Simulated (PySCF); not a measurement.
# methyl isopropyl ketone (C5H10O): electronic excitations at several levels of theory

Aim: compute the electronic excitations of methyl isopropyl ketone (C5H10O) (`CC(=O)C(C)C`) at several levels, and see how far they spread and what each costs.

The runs use PySCF 2.14.0, with density-fitted response routines of our own; the level of theory stands in each step. All values are computed, except where a source is named. Atoms are numbered from 0 throughout.

**What was measured.**

Muller, Mokrushina, Arlt, J. Chem. Eng. Data 57 (2012) 1231, supporting information reports: dipole moment (phase not stated) 2.77 D.

The runs below are set against these values where they give the same quantity.

## (1) Starting geometry

16 atoms, charge 0, multiplicity 1; geometry from: MMFF94s.

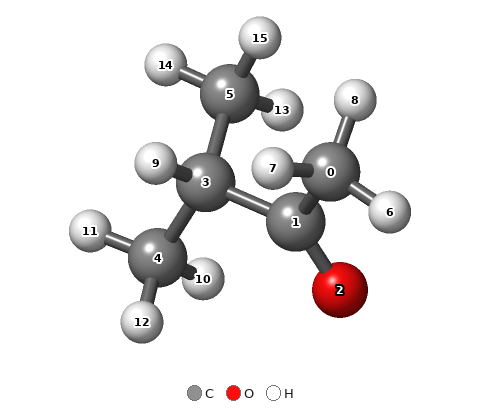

As it starts; carbon grey, oxygen red, hydrogen white, atoms numbered; sticks join atoms by distance.

## (2) Optimising the geometry at PBE0-D3(BJ)/def2-SVP

Job settings and geometry (Å):

```
{"job": {"xc": "PBE0", "basis": "def2-SVP", "d3": "d3bj", "grid": 1, "kind": "geom"}, "charge": 0, "multiplicity": 1}
C      2.105571     0.367209     0.298098
C      0.952785    -0.423093    -0.268481
O      1.139575    -1.267435    -1.144748
C     -0.437196    -0.098285     0.270998
C     -1.395961    -1.265700     0.051118
C     -0.967071     1.169922    -0.387412
H      3.048756    -0.043210    -0.073705
H      2.102540     0.293116     1.388409
H      2.028229     1.412018    -0.010119
H     -0.344888     0.061001     1.352022
H     -1.551947    -1.462139    -1.015471
H     -2.371396    -1.057989     0.503284
H     -1.002074    -2.182797     0.502591
H     -1.023208     1.058108    -1.475947
H     -1.967903     1.414245    -0.016436
H     -0.315814     2.025030    -0.178960
```

Started as:

```
OMP_NUM_THREADS=1 python probes_run.py task.json out
```

This one command runs all jobs of the session in turn.

The log of the run:

```text
step   0  E = -271.27016823  max force = 0.026388
step   1  E = -271.27200005  max force = 0.007043
step   2  E = -271.27221535  max force = 0.001747
step   3  E = -271.27222267  max force = 0.001464
step   4  E = -271.27223784  max force = 0.000632
step   5  E = -271.27224393  max force = 0.000143
optimisation converged
```

It took 37 s on 1 thread of Arm Neoverse V1, shared host; peak memory 0.56 GiB.

Relaxation path:

| step | energy from step 0 (eV) | largest force component (eV/Å) |
| --- | --- | --- |
| 0 | 0.0000 | 1.3569 |
| 1 | -0.0498 | 0.3622 |
| 2 | -0.0557 | 0.0898 |
| 3 | -0.0559 | 0.0753 |
| 4 | -0.0563 | 0.0325 |
| 5 | -0.0565 | 0.0074 |

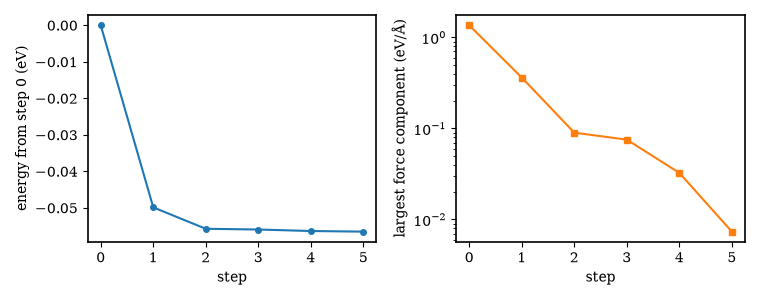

Energy and force, step by step.

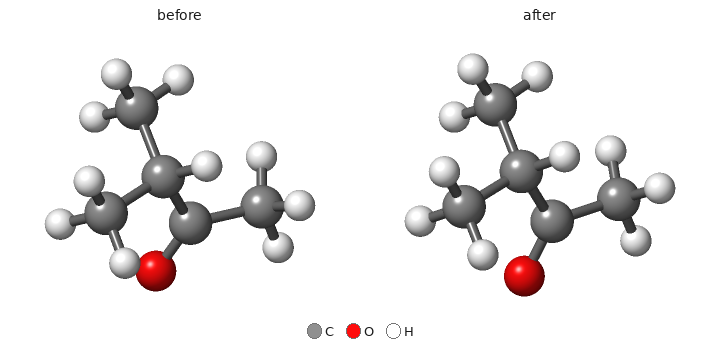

Before and after, at one scale.

Distances of close pairs at the start and the end, largest changes first:

| bond | before (Å) | after (Å) | change (Å) |
| --- | --- | --- | --- |
| C1–O2 | 1.231 | 1.208 | -0.023 |
| C3–H9 | 1.097 | 1.106 | +0.010 |
| C0–H8 | 1.092 | 1.101 | +0.009 |
| C0–H7 | 1.093 | 1.101 | +0.009 |
| C3–C5 | 1.524 | 1.532 | +0.008 |
| C3–C4 | 1.527 | 1.520 | -0.007 |
| C5–H13 | 1.096 | 1.102 | +0.006 |
| C5–H14 | 1.095 | 1.100 | +0.005 |

The end geometry stands in the next job.

| at the end point | value |
| --- | --- |
| point group (found at 0.08 Å tolerance) | C1 |
| rotational constants (GHz, main isotopes) | 4.727, 3.010, 2.142 |
| dipole moment (D) | 2.74 |

## (3) TDDFT and polarisability: LDA/def2-SVPD

Job settings and geometry (Å):

```
{"job": {"kind": "uv", "xc": "LDA", "basis": "def2-SVPD", "ip": true}, "charge": 0, "multiplicity": 1}
C      2.086081     0.406762     0.250280
C      0.953575    -0.509611    -0.148430
O      1.156307    -1.514162    -0.787785
C     -0.454204    -0.114475     0.287650
C     -1.430892    -1.258434     0.072138
C     -0.899478     1.157402    -0.441387
H      3.037218    -0.022005    -0.088188
H      2.105181     0.544469     1.342839
H      1.956850     1.404878    -0.195592
H     -0.395101     0.122640     1.366522
H     -1.512833    -1.499806    -0.997893
H     -2.430450    -0.992851     0.447658
H     -1.096274    -2.172010     0.583564
H     -0.915125     0.994671    -1.530960
H     -1.917645     1.437326    -0.131739
H     -0.243211     2.015212    -0.233439
```

Method: TDDFT LDA/def2-SVPD, vertical, gas phase, core orbitals frozen in the response.

The log of the run:

```text
coarse grid: 12720 points
cycle   1  E = -268.9479574461  dE =  3.693e-01  |g| = 9.124e-01  |ddm| = 5.898e+00
cycle   2  E = -267.9741929391  dE =  9.738e-01  |g| = 2.262e+00  |ddm| = 7.117e+00
cycle   3  E = -269.0905375705  dE = -1.116e+00  |g| = 4.539e-01  |ddm| = 6.717e+00
cycle   4  E = -269.1375647798  dE = -4.703e-02  |g| = 9.749e-02  |ddm| = 6.511e-01
cycle   5  E = -269.1395213383  dE = -1.957e-03  |g| = 3.128e-02  |ddm| = 1.980e-01
cycle   6  E = -269.1397518045  dE = -2.305e-04  |g| = 1.002e-02  |ddm| = 7.133e-02
cycle   7  E = -269.1397758322  dE = -2.403e-05  |g| = 1.697e-03  |ddm| = 1.715e-02
cycle   8  E = -269.1397764733  dE = -6.410e-07  |g| = 4.649e-04  |ddm| = 4.080e-03
final grid: 120968 points
cycle   9  E = -269.2135746317  dE = -6.555e-05  |g| = 4.639e-03  |ddm| = 1.672e-01
cycle  10  E = -269.2135668691  dE =  7.763e-06  |g| = 7.289e-03  |ddm| = 1.568e-02
cycle  11  E = -269.2135799741  dE = -1.311e-05  |g| = 1.092e-03  |ddm| = 8.949e-03
cycle  12  E = -269.2135801480  dE = -1.739e-07  |g| = 5.732e-04  |ddm| = 1.567e-03
cycle  13  E = -269.2135802123  dE = -6.425e-08  |g| = 1.276e-04  |ddm| = 9.097e-04
cycle  14  E = -269.2135802160  dE = -3.702e-09  |g| = 3.507e-05  |ddm| = 2.753e-04
cycle  15  E = -269.2135802163  dE = -3.047e-10  |g| = 6.137e-06  |ddm| = 6.490e-05
converged SCF energy = -269.2135802163

Static polarisability (au): isotropic 68.610, principal 58.488 71.463 75.881

Singlet excitations
state   eV       nm        f      main configurations
  1   4.1551    298.4   0.00011   H->L 1.00
  2   5.5105    225.0   0.00795   H->L+1 1.00
  3   6.3870    194.1   0.01622   H->L+2 0.95
  4   6.4919    191.0   0.00152   H->L+3 0.93
  5   6.5162    190.3   0.00713   H-1->L 0.78, H-2->L 0.12
  6   6.7110    184.7   0.01004   H-2->L 0.81, H-1->L 0.08, H-4->L 0.08
  7   6.8045    182.2   0.02535   H->L+4 0.98
  8   6.9452    178.5   0.00255   H-3->L 0.96
  9   7.4372    166.7   0.00487   H->L+5 0.98
 10   7.5606    164.0   0.00646   H->L+6 0.98

Triplet excitations (Tamm-Dancoff, eV): 3.6590 5.4603 6.1882 6.3350
Vertical ionisation energy (delta-SCF) = 9.2968 eV
Vertical electron affinity (delta-SCF) = -1.2784 eV
```

Wall time 76 s (1 thread of Arm Neoverse V1, shared host); peak memory 0.63 GiB.

The orbitals next to the gap, with their largest atomic shares:

| orbital | eV | atoms |
| --- | --- | --- |
| HOMO−3 | -8.68 | C4 25 %, H11 13 %, C3 12 % |
| HOMO−2 | -8.44 | C4 25 %, C5 22 %, C3 16 % |
| HOMO−1 | -8.23 | C3 24 %, C4 19 %, H9 14 % |
| HOMO | -5.75 | O2 62 %, C1 11 %, C3 10 % |
| LUMO | -1.86 | C1 39 %, O2 35 %, C0 7 % |
| LUMO+1 | -0.26 | C0 15 %, C5 13 %, H15 8 % |
| LUMO+2 | 0.62 | C0 14 %, C4 12 %, H7 11 % |

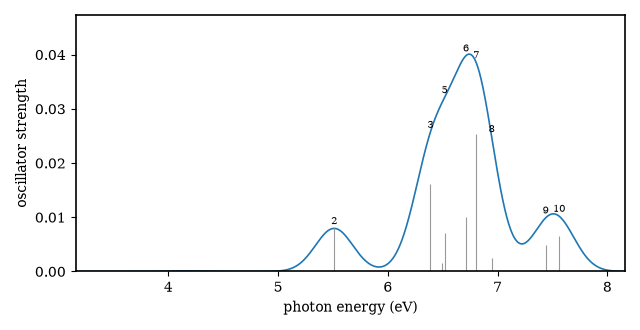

Absorption spectrum from the 10 singlet states computed; above the last one it falls off for lack of states. Lines are broadened to a width of 0.40 eV (Gaussian).

Ground-state properties from the same run:

| property | computed | measured |
| --- | --- | --- |
| dipole moment (D) | 2.96 | 2.77 |
| polarisability (Å³) | 10.17 | – |
| HOMO–LUMO gap (eV) | 3.89 | – |
| −ε(HOMO) (eV) | 5.75 | – |

Measured: unstated (gas or solution; conformer average); Muller, Mokrushina, Arlt, J. Chem. Eng. Data 57 (2012) 1231, supporting information.

## (4) Ultraviolet spectrum: PBE/def2-SVPD

The job, as its differences from that of step 3:

```diff
@@ -1,2 +1,2 @@
-{"job": {"kind": "uv", "xc": "LDA", "basis": "def2-SVPD", "ip": true}, "charge": 0, "multiplicity": 1}
+{"job": {"kind": "uv", "xc": "PBE", "basis": "def2-SVPD", "ip": true}, "charge": 0, "multiplicity": 1}
 C      2.086081     0.406762     0.250280
```

With the program's defaults for keys left out, this is: TDDFT PBE/def2-SVPD, vertical, gas phase, core orbitals frozen in the response.

The log of the run:

```text
coarse grid: 12720 points
cycle   1  E = -270.9988195000  dE =  3.728e-01  |g| = 8.977e-01  |ddm| = 5.801e+00
cycle   2  E = -269.9981943694  dE =  1.001e+00  |g| = 2.276e+00  |ddm| = 8.785e+00
cycle   3  E = -271.1379839919  dE = -1.140e+00  |g| = 4.254e-01  |ddm| = 8.459e+00
cycle   4  E = -271.1795985415  dE = -4.161e-02  |g| = 1.078e-01  |ddm| = 6.560e-01
cycle   5  E = -271.1820858933  dE = -2.487e-03  |g| = 3.049e-02  |ddm| = 1.918e-01
cycle   6  E = -271.1823060993  dE = -2.202e-04  |g| = 1.027e-02  |ddm| = 6.979e-02
cycle   7  E = -271.1823312120  dE = -2.511e-05  |g| = 1.760e-03  |ddm| = 1.694e-02
cycle   8  E = -271.1823318888  dE = -6.768e-07  |g| = 4.820e-04  |ddm| = 4.040e-03
final grid: 120968 points
cycle   9  E = -271.2449848778  dE = -1.784e-05  |g| = 1.892e-02  |ddm| = 1.871e-01
cycle  10  E = -271.2445722950  dE =  4.126e-04  |g| = 4.824e-02  |ddm| = 7.051e-02
cycle  11  E = -271.2450518041  dE = -4.795e-04  |g| = 7.850e-03  |ddm| = 5.480e-02
cycle  12  E = -271.2450654783  dE = -1.367e-05  |g| = 5.585e-04  |ddm| = 8.829e-03
cycle  13  E = -271.2450655542  dE = -7.583e-08  |g| = 2.056e-04  |ddm| = 1.747e-03
cycle  14  E = -271.2450655645  dE = -1.032e-08  |g| = 3.891e-05  |ddm| = 3.675e-04
cycle  15  E = -271.2450655649  dE = -3.691e-10  |g| = 1.045e-05  |ddm| = 8.541e-05
converged SCF energy = -271.2450655649

Static polarisability (au): isotropic 67.628, principal 57.577 70.589 74.717

Singlet excitations
state   eV       nm        f      main configurations
  1   4.1969    295.4   0.00013   H->L 1.00
  2   5.4656    226.8   0.00899   H->L+1 1.00
  3   6.2797    197.4   0.01565   H->L+2 0.98
  4   6.3933    193.9   0.00183   H->L+3 0.99
  5   6.6999    185.1   0.00451   H-1->L 0.74, H-2->L 0.19
  6   6.7071    184.9   0.02464   H->L+4 0.95
  7   6.8768    180.3   0.01822   H-2->L 0.69, H-1->L 0.16, H-4->L 0.13
  8   7.0962    174.7   0.00268   H-3->L 0.96
  9   7.3786    168.0   0.00561   H->L+5 0.98
 10   7.4879    165.6   0.00622   H->L+6 0.99

Triplet excitations (Tamm-Dancoff, eV): 3.6224 5.4031 6.0499 6.2136
Vertical ionisation energy (delta-SCF) = 9.0911 eV
Vertical electron affinity (delta-SCF) = -1.4282 eV
```

Wall time 1.8 min (1 thread of Arm Neoverse V1, shared host); peak memory 0.64 GiB.

This run: HOMO -5.60 eV, LUMO -1.63 eV; lowest singlet 4.20 eV.

## (5) Excited states and response: B3LYP/def2-SVPD

The job, as its differences from that of step 4:

```diff
@@ -1,2 +1,2 @@
-{"job": {"kind": "uv", "xc": "PBE", "basis": "def2-SVPD", "ip": true}, "charge": 0, "multiplicity": 1}
+{"job": {"kind": "uv", "xc": "B3LYP", "basis": "def2-SVPD", "ip": true}, "charge": 0, "multiplicity": 1}
 C      2.086081     0.406762     0.250280
```

Method: TDDFT B3LYP/def2-SVPD, vertical, gas phase, core orbitals frozen in the response.

The log of the run:

```text
coarse grid: 12720 points
cycle   1  E = -271.3923932970  dE =  4.756e-01  |g| = 8.395e-01  |ddm| = 5.860e+00
cycle   2  E = -270.8937730984  dE =  4.986e-01  |g| = 1.777e+00  |ddm| = 3.315e+00
cycle   3  E = -271.5337073677  dE = -6.399e-01  |g| = 2.196e-01  |ddm| = 2.701e+00
cycle   4  E = -271.5447559452  dE = -1.105e-02  |g| = 6.595e-02  |ddm| = 3.653e-01
cycle   5  E = -271.5457714168  dE = -1.015e-03  |g| = 1.194e-02  |ddm| = 1.042e-01
cycle   6  E = -271.5458020154  dE = -3.060e-05  |g| = 4.316e-03  |ddm| = 2.682e-02
cycle   7  E = -271.5458062984  dE = -4.283e-06  |g| = 8.827e-04  |ddm| = 7.296e-03
final grid: 120968 points
cycle   8  E = -271.6037873974  dE = -4.449e-05  |g| = 6.405e-03  |ddm| = 1.357e-01
cycle   9  E = -271.6037719068  dE =  1.549e-05  |g| = 1.073e-02  |ddm| = 2.198e-02
cycle  10  E = -271.6037963128  dE = -2.441e-05  |g| = 2.226e-03  |ddm| = 1.272e-02
cycle  11  E = -271.6037973085  dE = -9.958e-07  |g| = 1.271e-04  |ddm| = 2.480e-03
cycle  12  E = -271.6037973117  dE = -3.166e-09  |g| = 7.281e-05  |ddm| = 4.975e-04
cycle  13  E = -271.6037973130  dE = -1.305e-09  |g| = 1.900e-05  |ddm| = 1.628e-04
cycle  14  E = -271.6037973131  dE = -9.254e-11  |g| = 2.514e-06  |ddm| = 4.004e-05
converged SCF energy = -271.6037973131

Static polarisability (au): isotropic 65.416, principal 56.268 68.474 71.508

Singlet excitations
state   eV       nm        f      main configurations
  1   4.3815    283.0   0.00009   H->L 0.98
  2   6.3285    195.9   0.01111   H->L+1 0.98
  3   7.1989    172.2   0.01947   H->L+2 0.97
  4   7.2949    170.0   0.00184   H->L+3 0.98
  5   7.5296    164.7   0.02830   H->L+4 0.97
  6   7.6112    162.9   0.00650   H-1->L 0.53, H-2->L 0.45
  7   7.8150    158.6   0.01947   H-2->L 0.32, H-1->L 0.30, H-4->L 0.23
  8   7.8835    157.3   0.01882   H-3->L 0.70, H-2->L 0.15, H-1->L 0.09
  9   8.2238    150.8   0.00490   H->L+5 0.89
 10   8.4080    147.5   0.00827   H->L+6 0.85

Triplet excitations (Tamm-Dancoff, eV): 3.8207 6.0458 6.2565 7.1345
Vertical ionisation energy (delta-SCF) = 9.3616 eV
```

It took 53 s on 1 thread of Arm Neoverse V1, shared host; peak memory 0.86 GiB.

This run: HOMO -6.95 eV, LUMO -0.75 eV; lowest singlet 4.38 eV.

(Continued in part 2 of 2.)
